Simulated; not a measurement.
# Single-point calculation, with input and output: SrTiO3

SrTiO3 (5 atoms in the cell), computed with DFT PBE, scalar-relativistic, plane waves, PAW, no spin polarisation.

The structure derives from an entry of the Crystallography Open Database. It belongs to a series of runs on one base structure; here: all atoms moved at random (sigma 0.15 A a component), cell strained at random (sigma 0.01). Figures and captions count atoms from 1; the log counts them from 0 in places.

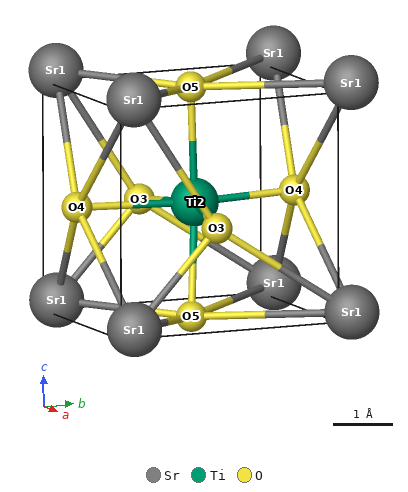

Figure 1. The structure as given in the input (ball-and-stick view of the cell of the calculation, seen slightly off an axis; atoms are numbered from 1 in the order of the input).

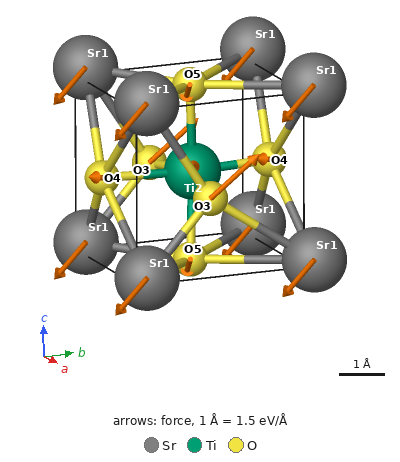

Figure 2. Forces on the atoms as orange arrows (ball-and-stick view of the cell of the calculation, seen slightly off an axis; atoms are numbered from 1 in the order of the input). The largest act on O3 (2.35 eV/Å); Sr1 (1.88 eV/Å); O5 (1.38 eV/Å); Ti2 (0.95 eV/Å). The geometry is not a stationary point of this energy.

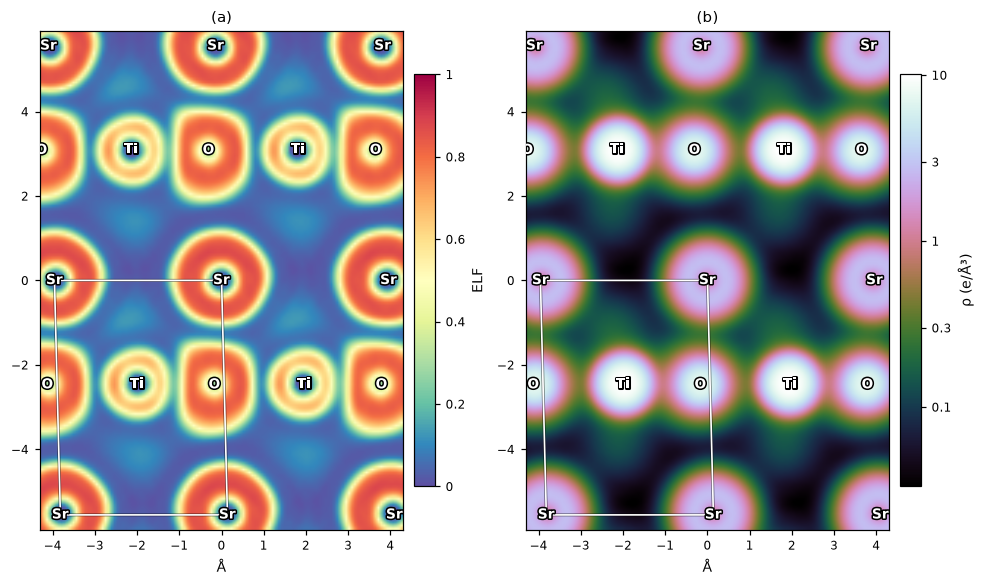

Figure 3. (a) electron localisation function; (b) valence charge density (pseudo) on the (101̄) plane of the conventional cell. Ti–O (1.83 Å): the density is about 0.97 e/Å³ at the midpoint; the ELF is about 0.25 at the midpoint. Ti–O (2.13 Å): ρ is about 0.45 e/Å³ halfway; the ELF is about 0.15 at the midpoint. Away from the nuclei the density in this plane falls to 0.03 e/Å³ at its lowest. The strong features right at Sr and Ti lie inside the PAW spheres (semicore, d or f shells) and say nothing about bonding. Core electrons are frozen (PAW), so the fields are smoothed inside the atomic spheres.

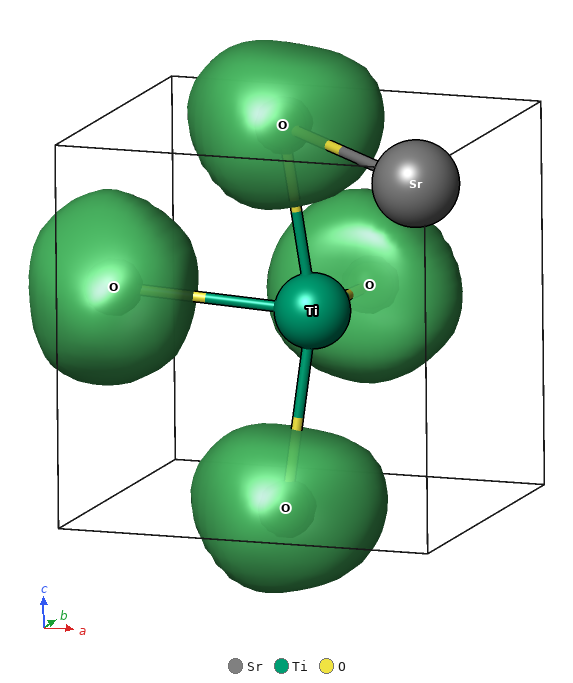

Figure 4. Isosurface of the electron localisation function at 0.6 (green), seen slightly off an axis. Core shells and regions of very low density are left out. Sticks mark near contacts. The outline is the cell set on symmetry axes. Along the contacts the grid gives the following. Ti–O (1.83 Å): the ELF is about 0.25 at the midpoint. Sr–O (2.29 Å): the ELF peaks at about 0.85 in the valence shell of O, 0.6 Å from its nucleus, and drops to about 0.15 between the two atoms.

The input that produced these results follows, with the program's output.

**Input file**
```yaml
crystal:
  lattice:
    - [3.9209563849, 0.0113608469, -0.0170838637]
    - [0.0113608469, 3.9576402544, 0.0585756553]
    - [-0.0170838637, 0.0585756553, 3.9707602769]
  atoms:
    - { symbol: Sr, position: [0.0382214877, 0.0476557889, 0.045472498] }
    - { symbol: Ti, position: [0.4741034072, 0.526798854, 0.4924137262] }
    - { symbol: O, position: [-0.0149440387, 0.4474674737, 0.4486431833] }
    - { symbol: O, position: [0.4647401247, -0.01043096, 0.508385169] }
    - { symbol: O, position: [0.537879019, 0.4885088434, 0.0050854236] }
basis:
  ecutwfc: 420
kpoints:
  mp_grid: { grid: [8, 8, 8] }
hamiltonian:
  xc: pbe
scf:
  occupations: { method: gaussian, width: 0.05 }
output:
  forces: true
  stress: true
  eigenvalues: true
  write_density: true
  write_potential: true
  elf: true
  volumetric_format: npy
```

Launched with:
```bash
dft run input.yaml --threads 1 --pin off --max-ram 2560MiB --backend cpu --events-out ev --progress --plain --runs-dir out
```

**What the program printed**
```
Engine: dft, x86_64-unknown-linux-gnu
Pseudopotentials: kind: paw
Pseudopotential: Sr, paw, valence charge 10, recommended cutoff 420 eV (normal), Sr.paw
Pseudopotential: Ti, paw, valence charge 12, recommended cutoff 420 eV (normal), Ti.paw
Pseudopotential: O, paw, valence charge 6, recommended cutoff 420 eV (normal), O.paw
Functional definition: PBE
  parameter kappa = 0.804
  parameter beta = 0.06672455060314922
  exchange = pbe_x(kappa = kappa, mu = beta*pi^2/3)
  correlation = pbe_c(beta = beta)
Crystal: 5 atoms, lattice volume = 61.602 Å³
Basis set: ecut = 420 eV, 1219 PW (Γ), exchange–correlation on 54×54×54 points (8 copies of the dense FFT grid, shifted against one another)
Bands: 25, of which v1, the nominal top of the filled ones, is band 20 counted from 1 (19 counted from 0)
Symmetry: 1 space group operations
Space group: P1 (ITA 1), of the structure as read, at distance tolerance 3.9e-5 Å
k-points: 260 of 512 (time reversal used)
Non-local potential: Sr, projectors of the file, l = 0: 3, l = 1: 2, l = 2: 2
Non-local potential: Ti, projectors of the file, l = 0: 3, l = 1: 2, l = 2: 3, l = 3: 1
Non-local potential: O, projectors of the file, l = 0: 2, l = 1: 2, l = 2: 1
PAW form: soft (Blöchl's): semilocal exchange-correlation on the pseudo side does not see the compensation charge
PAW one-centre angular grid: Sr, 110 points (default); XC on 64 Gauss nodes
PAW one-centre angular grid: Ti, 590 points (default); XC on 64 Gauss nodes
PAW one-centre angular grid: O, 110 points (default); XC on 64 Gauss nodes
Initial density: superposition of atomic densities (neutral atoms: chi_scale 0, normalization atom), corrected by the library's trained network
Initial wavefunctions: pseudopotential atomic-orbital guess
Functional: x = pbe(κ = 0.804, μ = 0.2195149727645171), c = pbe(β = 0.06672455060314922)
SCF iter   1: F=—  HF=-7753.897291 eV  |F-HF|=—  |Δ(HF+E_count)|=         —  Δρ=2.17e-3  dr2=2.11e-3  ethr=1.77e-3  ⟨swp⟩=7.2  Hψ=34517  notcnv=0
preconditioner: auto → Resta (q_TF=auto, 2.539 Å⁻¹)  ε∞=5.7  [insulator: Δε(μ)=1.974 eV  Ē_g=11.912 eV  σ=0.050 eV  W_gap=1.00  n_scr=18 (ndim 8)  ℏωp=25.9 eV  f_vac=0.004  D(μ)=0.00/eV (n_scr^D=0)  ε∞_Penn≈5.7]
SCF iter   2: F=—  HF=-7753.900341 eV  |F-HF|=—  |Δ(HF+E_count)|=   3.05e-3  Δρ=1.07e-3  dr2=4.22e-4  ethr=5.28e-6  ⟨swp⟩=3.1  Hψ=12758  notcnv=0  defer=8
SCF iter   3: F=—  HF=-7753.900597 eV  |F-HF|=—  |Δ(HF+E_count)|=   2.56e-4  Δρ=2.65e-4  dr2=3.82e-5  ethr=1.06e-6  ⟨swp⟩=2.4  Hψ=9851  notcnv=0  defer=8
SCF iter   4: F=—  HF=-7753.900642 eV  |F-HF|=—  |Δ(HF+E_count)|=   4.49e-5  Δρ=7.30e-5  dr2=3.63e-6  ethr=9.56e-8  ⟨swp⟩=2.2  Hψ=11087  notcnv=0  defer=8
SCF iter   5: F=—  HF=-7753.900642 eV  |F-HF|=—  |Δ(HF+E_count)|=   3.75e-7  Δρ=2.67e-5  dr2=6.08e-7  ethr=9.09e-9  ⟨swp⟩=2.9  Hψ=10534  notcnv=0  defer=8
SCF iter   6: F=-7753.900642 eV  HF=-7753.900642 eV  |F-HF|=1.99e-8  |Δ(HF+E_count)|=   2.46e-8  Δρ=7.87e-6  dr2=5.13e-8  ethr=2.50e-10  ⟨swp⟩=12.1  Hψ=52484  notcnv=0
SCF 1 converged in 6 iterations: F = -7753.900642 eV  dr2 = 5.13e-8
  greatest PAW one-centre occupation: 0.999 electrons in one spin orbital (limit 2), on the Ti atom at site 1 (counted from 0), in its partial waves of l = 0
SCF converged after 6 iterations
Free energy (F): -7753.900642 eV
Harris-Foulkes:  -7753.900642 eV  (|F-HF|=1.99e-8)
Internal energy: -7753.900642 eV  (E = F + TS)
E sigma→0 (E₀):  -7753.900642 eV
Fermi energy:    10.521399 eV
--- Per-component energies (eV) ---
  E_band       = -223.754072
  E_kinetic    = 1047.898251
  E_local      = -2468.861148  (includes V_loc(G=0)·N_el)
  E_nonlocal   = 348.752916
  E_hartree    = 867.447098
  E_xc         = -496.383593
  E_vxc        = -572.113841  (∫ρ·V_xc dr)
  E_paw        = -4213.694113  (= ΣΔE_a)
  E_vpaw       = -314.329043  (= ΣTr[D̂ρ^β])
  E_aug_tail   = 0.007400  (compensation charges beyond the density's cutoff)
  E_ewald      = -2839.067454
  E_smearing   = -0.000000  (= −TS)
  E_closure    = -0.000000  (closes the sum)
  Σ components = -7753.900642   (vs F -7753.900642, Δ=0.00e0)
--- Forces (eV/Å), atoms counted from 1 ---
  atom   1  Sr    -0.95378545    -0.81125310    -1.40292978
  atom   2  Ti     0.81271012    -0.25201421     0.42997640
  atom   3  O      0.98476166     1.40726454     1.59959910
  atom   4  O      0.27438482    -0.58935789     0.13936174
  atom   5  O     -1.11799765     0.24535686    -0.76595533
  max |Σ_I F_I| component: 7.35e-5 eV/Å
--- Stress (GPa, compression-positive) ---
        0.700972      -1.672373       4.080809
       -1.672374       5.998666       0.102828
        4.080809       0.102828       2.818454
  P = ⅓ Tr σ = 3.1727 GPa (31.727 kbar)
--- Band table (eV; the first three rows and the last of 260) ---
  k-point 0: bands = ["-47.0132", "-23.3177", "-23.2653", "-23.2373", "-22.9825", "-8.0170", "-7.1453", "-6.8218", "-4.9953", "-4.9314", "-4.7610", "6.3287", "6.6364", "6.6955", "7.6843", "7.8765", "8.2138", "8.4620", "8.6657", "8.9847", "11.5197", "11.8966", "12.5532", "13.7873", "13.9839"]
  k-point 1: bands = ["-47.0130", "-23.3177", "-23.2736", "-23.2415", "-22.9738", "-8.0451", "-7.1383", "-6.8021", "-5.0052", "-4.8850", "-4.7152", "6.2519", "6.5887", "6.6458", "7.5528", "7.8531", "8.1279", "8.2971", "8.5094", "8.9782", "11.6979", "11.8816", "12.5321", "13.9835", "14.2256"]
  k-point 2: bands = ["-47.0126", "-23.3187", "-23.2977", "-23.2439", "-22.9552", "-8.1346", "-7.1038", "-6.7248", "-4.9989", "-4.8888", "-4.5408", "5.9558", "6.5055", "6.6549", "7.3162", "7.6813", "7.7813", "7.9877", "8.3999", "8.7550", "11.9094", "12.3191", "12.6385", "13.9924", "14.8306"]
  k-point 259: bands = ["-47.0099", "-23.3737", "-23.3071", "-23.2883", "-22.9315", "-7.3183", "-6.9273", "-6.5859", "-5.2229", "-5.0795", "-4.6226", "4.7707", "5.5549", "5.8829", "5.9125", "6.0273", "6.2161", "9.0725", "9.2404", "9.5231", "13.2988", "13.5426", "13.6661", "15.8891", "16.2118"]
```

**Results in brief**

```tsv
quantity	value
outcome	converged
space group (tolerance 0.01 Å)	P1 (1)
electrons treated	40
free energy	−7753.9006 eV
Fermi energy	10.521 eV
gap on the k-point mesh	2.00 eV
pressure	3.17 GPa
largest force (length of the vector)	2.347 eV/Å
hardware	1 thread of Intel Xeon @ 2.50GHz (Skylake/Cascade Lake), 32 GiB of memory available, shared host
wall time	53 s
peak memory	0.67 GiB
```
